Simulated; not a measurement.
# Reflectivity of cadmium

Cadmium (Cd), hexagonal, space group P6₃/mmc (No. 194), with a = 2.979 Å and c = 5.618 Å. The run used PBE and spin–orbit coupling, for independent particles, on a mesh of 15 × 15 × 6 k-points. The carriers enter as a Drude term with a damping of 0.05 eV, which is set by hand. The field points along the optic axis.

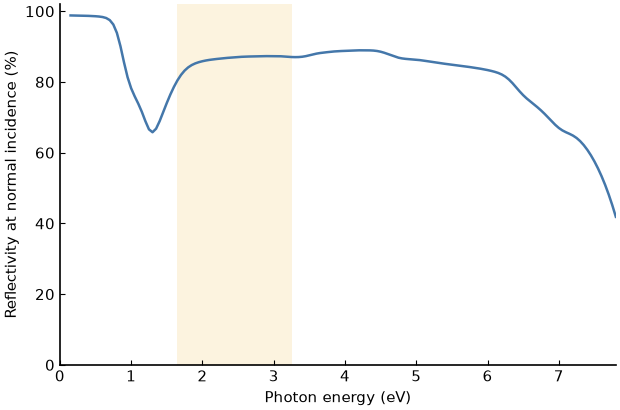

At 0.5 eV the metal reflects 99 % of the light. Within the visible range (shaded) the value runs between 80 and 87 %. Reflectivity falls under one half at 7.7 eV. The carriers alone would have a plasma energy of 8.4 eV; transitions between bands shape the curve as well.

Local fields are left out.

Values given without a source come from calculations.

Run time: 11 min on 4 threads of Intel Xeon Platinum 8559C (Emerald Rapids), shared host (SCF and optical response, PBE, spin-orbit, Cd, 2 atoms, k-mesh 11×11×5, cutoff 420 eV, dense mesh 15×15×6).
